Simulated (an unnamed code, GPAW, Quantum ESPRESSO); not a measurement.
# BaAg2As2: valence-band photoemission, part 6 of 7

What would valence photoemission of BaAg2As2 look like, and what sets its shape?

unnamed code, Quantum ESPRESSO 7.5 and GPAW 26.7.0; DFT, PBE, plane-wave PAW, default files, scalar-relativistic (the session's first sound run).

So far. Step 2 (The base run): At the Fermi level the DOS is 1.77 states/eV a cell. Step 5 (Quantum ESPRESSO: self-consistent run): The run ends at a pressure of 2.43 GPa, with forces up to 0.26 eV/Å.

### Step 8. Quantum ESPRESSO: bands

Level of this step: DFT, PBE, plane waves, ultrasoft GBRV pseudopotentials, scalar-relativistic (Quantum ESPRESSO).

The bands are solved at chosen points on the fixed potential.

bands.in reads:

```
&control
  calculation = 'bands'
  prefix = 'pes'
  outdir = './tmp'
  pseudo_dir = './pp'
  verbosity = 'high'
/
&system
  ibrav = 0
  nat = 5
  ntyp = 3
  ecutwfc = 40.0
  ecutrho = 200.0
  occupations = 'smearing'
  nbnd = 43
  smearing = 'fd'
  degauss = 0.00367
/
&electrons
  conv_thr = 5e-09
  mixing_beta = 0.5
  electron_maxstep = 120
  diago_full_acc = .true.
/
ATOMIC_SPECIES
Ba 137.3270 ba_pbe_v1.uspp.F.UPF
Ag 107.8682 ag_pbe_v1.4.uspp.F.UPF
As 74.9216 as_pbe_v1.uspp.F.UPF
CELL_PARAMETERS angstrom
 -2.301250000 2.301250000 5.433600000
 2.301250000 -2.301250000 5.433600000
 2.301250000 2.301250000 -5.433600000
ATOMIC_POSITIONS crystal
Ba 0.000000000 0.000000000 0.000000000
Ag 0.250000000 0.750000000 0.500000000
Ag 0.750000000 0.250000000 0.500000000
As 0.615800000 0.615800000 0.000000000
As 0.384200000 0.384200000 0.000000000
K_POINTS crystal
94
 0.00000000 0.00000000 0.00000000 1
 0.00000000 0.00000000 0.05000000 1
 0.00000000 0.00000000 0.10000000 1
 0.00000000 0.00000000 0.15000000 1
 0.00000000 0.00000000 0.20000000 1
 0.00000000 0.00000000 0.25000000 1
 ! [... 86 more points ...]
 0.50000000 0.50000000 -0.45896860 1
 0.50000000 0.50000000 -0.50000000 1
```

Started as:

```console
OMP_NUM_THREADS=1 mpirun -n 4 pw.x -nk 4 -in bands.in > bands.out
```

Output:

```text
[banner, memory and clock lines left out]
Program PWSCF v.7.5 starts

          URL

     Atomic positions and unit cell read from directory:
     ./tmp/pes.save/

     Message from routine setup:
     using ibrav=0 with symmetry is DISCOURAGED, use correct ibrav instead

     G-vector sticks info

     bravais-lattice index     =            0
     lattice parameter (alat)  =      11.9689  a.u.
     unit-cell volume          =     776.7332 (a.u.)^3
     number of atoms/cell      =            5
     number of atomic types    =            3
     number of electrons       =        58.00
     number of Kohn-Sham states=           43
     kinetic-energy cutoff     =      40.0000  Ry
     charge density cutoff     =     200.0000  Ry
     Exchange-correlation= SLA  PW   PBE  PBE
                           (   1   4   3   4   0   0   0)

     celldm(1)=  11.968922  celldm(2)=   0.000000  celldm(3)=   0.000000
     celldm(4)=   0.000000  celldm(5)=   0.000000  celldm(6)=   0.000000

     crystal axes: (cart. coord. in units of alat)
               a(1) = (  -0.363335   0.363335   0.857890 )
               a(2) = (   0.363335  -0.363335   0.857890 )
               a(3) = (   0.363335   0.363335  -0.857890 )

     reciprocal axes: (cart. coord. in units 2 pi/alat)
               b(1) = ( -0.000000  1.376139  0.582825 )
               b(2) = (  1.376139 -0.000000  0.582825 )
               b(3) = (  1.376139  1.376139  0.000000 )

     PseudoPot. # 1 for Ba read from file:
     ./pp/ba_pbe_v1.uspp.F.UPF
     Pseudo is Ultrasoft + core correction, Zval = 10.0
     Generated by new atomic code, or converted to UPF format
     Using radial grid of  907 points,  7 beta functions with:
                l(1) =   0
                l(2) =   0
                l(3) =   1
                l(4) =   1
                l(5) =   2
                l(6) =   2
                l(7) =   3
     Q(r) pseudized with  6 coefficients,  rinner =    1.700   1.700   1.700
                                                       1.700   1.700   1.700
                                                       1.700

     PseudoPot. # 2 for Ag read from file:
     ./pp/ag_pbe_v1.4.uspp.F.UPF
     Pseudo is Ultrasoft + core correction, Zval = 19.0
     Generated by new atomic code, or converted to UPF format
     Using radial grid of  887 points,  6 beta functions with:
                l(1) =   0
                l(2) =   0
                l(3) =   1
                l(4) =   1
                l(5) =   2
                l(6) =   2
     Q(r) pseudized with  6 coefficients,  rinner =    1.300   1.300   1.300
                                                       1.300   1.300

     PseudoPot. # 3 for As read from file:
     ./pp/as_pbe_v1.uspp.F.UPF
     Pseudo is Ultrasoft + core correction, Zval =  5.0
     Generated by new atomic code, or converted to UPF format
     Using radial grid of  875 points,  6 beta functions with:
                l(1) =   0
                l(2) =   0
                l(3) =   1
                l(4) =   1
                l(5) =   2
                l(6) =   2
     Q(r) pseudized with  8 coefficients,  rinner =    1.300   1.300   1.300
                                                       1.300   1.300

     atomic species   valence    mass     pseudopotential
     Ba               10.00   137.32700     Ba( 1.00)
     Ag               19.00   107.86820     Ag( 1.00)
     As                5.00    74.92160     As( 1.00)

     16 Sym. Ops., with inversion, found

                                    s                        frac. trans.

      isym =  1     identity

 cryst.   s( 1) = (     1          0          0      )
                  (     0          1          0      )
                  (     0          0          1      )

 cart.    s( 1) = (  1.0000000  0.0000000 -0.0000000 )
                  (  0.0000000  1.0000000  0.0000000 )
                  (  0.0000000  0.0000000  1.0000000 )

      isym =  2     180 deg rotation - cart. axis [0,0,1]

 cryst.   s( 2) = (     0          1          0      )
                  (     1          0          0      )
                  (    -1         -1         -1      )

 cart.    s( 2) = ( -1.0000000 -0.0000000 -0.0000000 )
                  ( -0.0000000 -1.0000000  0.0000000 )
                  ( -0.0000000 -0.0000000  1.0000000 )

      isym =  3     180 deg rotation - cart. axis [0,1,0]

 cryst.   s( 3) = (     0          0          1      )
                  (    -1         -1         -1      )
                  (     1          0          0      )

 cart.    s( 3) = ( -1.0000000  0.0000000  0.0000000 )
                  ( -0.0000000  1.0000000 -0.0000000 )
                  ( -0.0000000  0.0000000 -1.0000000 )

      isym =  4     180 deg rotation - cart. axis [1,0,0]

 cryst.   s( 4) = (    -1         -1         -1      )
                  (     0          0          1      )
                  (     0          1          0      )

 cart.    s( 4) = (  1.0000000 -0.0000000  0.0000000 )
                  (  0.0000000 -1.0000000 -0.0000000 )
                  (  0.0000000 -0.0000000 -1.0000000 )

      isym =  5     180 deg rotation - cart. axis [1,1,0]

 cryst.   s( 5) = (    -1          0          0      )
[...]
cart.    s( 5) = (  0.0000000  1.0000000  0.0000000 )
[...]
isym =  6     180 deg rotation - cart. axis [1,-1,0]

 cryst.   s( 6) = (     0         -1          0      )
[...]
cart.    s( 6) = ( -0.0000000 -1.0000000  0.0000000 )
[...]
isym =  7      90 deg rotation - cart. axis [0,0,-1]

 cryst.   s( 7) = (     1          1          1      )
[...]
cart.    s( 7) = ( -0.0000000  1.0000000 -0.0000000 )
[...]
isym =  8      90 deg rotation - cart. axis [0,0,1]

 cryst.   s( 8) = (     0          0         -1      )
[...]
cart.    s( 8) = (  0.0000000 -1.0000000 -0.0000000 )
[...]
isym =  9     inversion

 cryst.   s( 9) = (    -1          0          0      )
[...]
cart.    s( 9) = ( -1.0000000 -0.0000000  0.0000000 )
[...]
isym = 10     inv. 180 deg rotation - cart. axis [0,0,1]

 cryst.   s(10) = (     0         -1          0      )
[...]
cart.    s(10) = (  1.0000000  0.0000000  0.0000000 )
[...]
isym = 11     inv. 180 deg rotation - cart. axis [0,1,0]

 cryst.   s(11) = (     0          0         -1      )
[...]
cart.    s(11) = (  1.0000000 -0.0000000 -0.0000000 )
[...]
isym = 12     inv. 180 deg rotation - cart. axis [1,0,0]

[...]
Computing kpt #:     5  of    24 on this pool

     Computing kpt #:     6  of    24 on this pool
     c_bands:  1 eigenvalues not converged

     Computing kpt #:     7  of    24 on this pool

     Computing kpt #:     8  of    24 on this pool

     Computing kpt #:     9  of    24 on this pool

     Computing kpt #:    10  of    24 on this pool

     Computing kpt #:    11  of    24 on this pool

     Computing kpt #:    12  of    24 on this pool

     Computing kpt #:    13  of    24 on this pool

     Computing kpt #:    14  of    24 on this pool

     Computing kpt #:    15  of    24 on this pool

     Computing kpt #:    16  of    24 on this pool

     Computing kpt #:    17  of    24 on this pool

     Computing kpt #:    18  of    24 on this pool
     c_bands:  1 eigenvalues not converged

     Computing kpt #:    19  of    24 on this pool

     Computing kpt #:    20  of    24 on this pool

     Computing kpt #:    21  of    24 on this pool

     Computing kpt #:    22  of    24 on this pool

     Computing kpt #:    23  of    24 on this pool

     Computing kpt #:    24  of    24 on this pool

     ethr =  8.62E-12,  avg # of iterations = 87.0

     End of band structure calculation

          k = 0.0000 0.0000 0.0000 (  3317 PWs)   bands (ev):

   -80.7874 -80.7856 -44.2780 -44.2740 -44.2716 -44.2716 -44.2531 -44.2531
   -16.3685  -1.7466  -1.6022  -1.6022  -0.9051   1.5496   5.0998   6.0240
     6.0240   6.0842   6.8165   6.8213   6.8213   7.0551   7.2481   7.4259
     7.7339   9.4702   9.4702  10.6601  10.6601  11.6664  12.8826  13.5205
    14.5736  14.8816  15.1638  16.6068  16.9723  16.9723  18.5245  18.8327
    18.8327  18.8762  18.8762

          k = 0.0688 0.0688 0.0000 (  3325 PWs)   bands (ev):

   -80.7873 -80.7856 -44.2779 -44.2742 -44.2717 -44.2712 -44.2536 -44.2531
   -16.3678  -1.7437  -1.6633  -1.6075  -0.8259   1.5454   5.1288   5.9805
     6.0394   6.1199   6.6920   6.8215   6.9451   7.0482   7.2335   7.4145
     7.6837   9.4121   9.5030  10.5120  10.5300  11.8652  13.0123  13.6751
    14.4954  14.9882  15.1981  16.2595  16.9764  17.2072  18.5279  18.6196
    18.7363  18.7935  18.8594

          k = 0.1376 0.1376 0.0000 (  3311 PWs)   bands (ev):

   -80.7873 -80.7857 -44.2777 -44.2744 -44.2719 -44.2696 -44.2548 -44.2529
   -16.3660  -1.7871  -1.7354  -1.6231  -0.6525   1.5341   5.2105   5.9031
     6.0848   6.1815   6.5790   6.8198   7.0283   7.0566   7.1920   7.3792
     7.5395   9.2749   9.5905  10.2027  10.2858  12.3126  13.2431  14.0958
    14.3162  15.1160  15.5124  15.6622  16.9882  17.4982  17.9592  18.6289
    18.6305  18.8213  18.8346

          k = 0.2064 0.2064 0.0000 (  3319 PWs)   bands (ev):

   -80.7872 -80.7858 -44.2776 -44.2748 -44.2721 -44.2673 -44.2571 -44.2527
[...]
18.7148  18.7865  19.2109

          k = 0.2752 0.2752 0.0000 (  3304 PWs)   bands (ev):

[...]
18.7760  18.7914  19.2869

          k = 0.3440 0.3440 0.0000 (  3312 PWs)   bands (ev):

[...]
18.8062  18.8735  19.2135

          k = 0.4128 0.4128 0.0000 (  3320 PWs)   bands (ev):

[...]
18.8881  18.9114  18.9593

          k = 0.4816 0.4816 0.0000 (  3322 PWs)   bands (ev):

[...]
18.7963  18.9560  19.0143

          k = 0.5505 0.5505 0.0000 (  3326 PWs)   bands (ev):

[...]
18.5779  18.8668  19.1446

          k = 0.6193 0.6193 0.0000 (  3306 PWs)   bands (ev):

[...]
18.2591  18.4243  19.1521

          k = 0.6881 0.6881 0.0000 (  3308 PWs)   bands (ev):

[...]
18.1800  18.3665  19.1602

          k = 0.6881 0.6881 0.0291 (  3304 PWs)   bands (ev):

[...]
18.1861  18.3653  19.1565

          k = 0.6881 0.6881 0.0583 (  3302 PWs)   bands (ev):

[...]
18.2529  18.3618  19.1454

          k = 0.6881 0.6881 0.0874 (  3306 PWs)   bands (ev):

[...]
18.3560  18.4592  19.1271

          k = 0.6881 0.6881 0.1166 (  3312 PWs)   bands (ev):

[...]
18.3482  18.6752  19.1023

          k = 0.6881 0.6881 0.1457 (  3324 PWs)   bands (ev):

[...]
k = 0.6881 0.1376 0.2914 (  3312 PWs)   bands (ev):

[...]
k = 0.6881 0.0688 0.2914 (  3316 PWs)   bands (ev):

[...]
k = 0.6881-0.0000 0.2914 (  3316 PWs)   bands (ev):

[...]
k = 0.6193-0.0000 0.2623 (  3317 PWs)   bands (ev):

[...]
k = 0.5505-0.0000 0.2331 (  3311 PWs)   bands (ev):

[...]
k = 0.4816-0.0000 0.2040 (  3309 PWs)   bands (ev):

[...]
k = 0.4128-0.0000 0.1748 (  3312 PWs)   bands (ev):

[...]
k = 0.3440-0.0000 0.1457 (  3305 PWs)   bands (ev):

[...]
k = 0.2752-0.0000 0.1166 (  3304 PWs)   bands (ev):

[...]
k = 0.2064-0.0000 0.0874 (  3315 PWs)   bands (ev):

[...]
k = 0.1376-0.0000 0.0583 (  3324 PWs)   bands (ev):

[...]
k = 0.0688-0.0000 0.0291 (  3330 PWs)   bands (ev):

[...]
k = 0.0000 0.0000 0.0000 (  3317 PWs)   bands (ev):

[...]
k =-0.0000-0.0000 0.0583 (  3325 PWs)   bands (ev):

[...]
k =-0.0000-0.0000 0.1166 (  3325 PWs)   bands (ev):

[...]
k = 0.0000 0.0000 0.1748 (  3329 PWs)   bands (ev):

[...]
k =-0.0000-0.0000 0.2331 (  3309 PWs)   bands (ev):

[...]
k = 0.0000 0.0000 0.2914 (  3313 PWs)   bands (ev):

[...]
k = 0.0000 0.0000 0.3497 (  3325 PWs)   bands (ev):

[...]
k =-0.0000-0.0000 0.4080 (  3324 PWs)   bands (ev):

[...]
k =-0.0000-0.0000 0.4663 (  3348 PWs)   bands (ev):

[...]
k = 0.0000 0.0000 0.5245 (  3340 PWs)   bands (ev):

[...]
k = 0.0000 0.0000 0.5828 (  3356 PWs)   bands (ev):

[...]
k = 0.0565-0.0000 0.5828 (  3350 PWs)   bands (ev):

[...]
k = 0.1129-0.0000 0.5828 (  3334 PWs)   bands (ev):

[...]
k = 0.1694-0.0000 0.5828 (  3336 PWs)   bands (ev):

[...]
k = 0.2259-0.0000 0.5828 (  3338 PWs)   bands (ev):

[...]
17.9083  18.9664  19.4726

          k = 0.2823-0.0000 0.5828 (  3334 PWs)   bands (ev):

[...]
18.3601  19.0992  19.3948

          k = 0.3388-0.0000 0.5828 (  3331 PWs)   bands (ev):

[...]
18.7755  19.2242  19.2731

          k = 0.3953-0.0000 0.5828 (  3329 PWs)   bands (ev):

[...]
18.9296  19.3018  19.3333

          k = 0.4517-0.0000 0.5828 (  3333 PWs)   bands (ev):

[...]
18.9320  19.4058  19.4208

          k = 0.5082-0.0000 0.5828 (  3309 PWs)   bands (ev):

[...]
19.0439  19.2788  19.4493

          k = 0.5646-0.0000 0.5828 (  3313 PWs)   bands (ev):

[...]
6.9705   9.2894   9.4799   9.4892  11.8146  12.6982  13.1191  13.4944
    13.6353  14.6639  15.1873  15.3411  17.7375  18.5747  18.6142  18.7845
    19.0498  19.1249  19.3211

          k = 0.8115 0.0000-0.0000 (  3313 PWs)   bands (ev):

   -80.7867 -80.7862 -44.2767 -44.2758 -44.2648 -44.2648 -44.2600 -44.2595
   -16.3559  -2.2432  -1.7471  -1.5538   0.0980   1.2321   5.9260   6.2005
     6.2544   6.4765   6.5174   6.5511   6.6462   6.7837   6.8746   6.9146
     6.9705   9.2894   9.4799   9.4892  11.8146  12.6982  13.1191  13.4944
    13.6353  14.6639  15.1873  15.3411  17.7375  18.5747  18.6142  18.7845
    19.0498  19.1249  19.3211

          k = 0.7303-0.0000 0.0000 (  3311 PWs)   bands (ev):

   -80.7866 -80.7864 -44.2764 -44.2761 -44.2632 -44.2631 -44.2616 -44.2612
[... further rows ...]
```

Electronic bands along the path, in eV, zero at the Fermi level; # counts the bands kept:

```
     point    #14    #15    #16    #17    #18   #19   #20   #21
         Γ  -2.22  -2.22  -1.03  -1.03  -0.02  1.19  1.83  2.89
         X  -3.13  -3.00  -2.53  -2.14   0.31  2.60  2.63  4.23
         P  -3.07  -3.07  -2.35  -2.35  -0.25  3.65  3.65  3.84
         N  -3.78  -2.15  -1.17  -0.15  -0.15  1.43  2.38  2.54
         Γ  -2.22  -2.22  -1.03  -1.03  -0.02  1.19  1.83  2.89
         M  -2.50  -1.72  -0.92  -0.15   0.66  0.66  1.22  3.04
         S  -2.40  -2.21  -2.20   0.13   1.01  1.43  1.81  1.95
jump to S0  -2.40  -2.21  -2.20   0.13   1.01  1.43  1.81  1.95
         Γ  -2.22  -2.22  -1.03  -1.03  -0.02  1.19  1.83  2.89
 jump to X  -3.13  -3.00  -2.53  -2.14   0.31  2.60  2.63  4.23
         R  -3.11  -2.88  -2.67  -1.93   0.35  2.58  2.65  4.03
 jump to G  -3.11  -2.88  -2.67  -1.93   0.35  2.58  2.65  4.03
         M  -2.50  -1.72  -0.92  -0.15   0.66  0.66  1.22  3.04
```

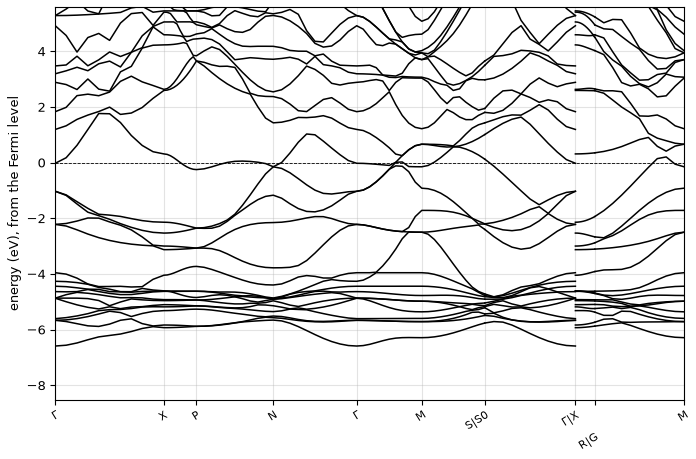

Electronic bands along the path.

Of the bands kept, 2 cross the Fermi level on this path.

(Continued in part 7 of 7.)

[Logs are printed without paths, hosts, clocks, repeated set-up lines and the standing remarks that a program may print on its own settings, such as how far it seeks lower states.]

[Hosts, paths, dates, database ids (printed as entryN), source tags and the programs' standing remarks are cut or masked in the printed files.]

[Maps of the electrostatic potential energy from the unnamed code leave out the sawtooth potential of an applied field or a dipole correction, so their vacuum need not be flat; work functions include it.]

[Peak lists hold at most the 14 tallest peaks of each spectrum; further lines can be left out.]
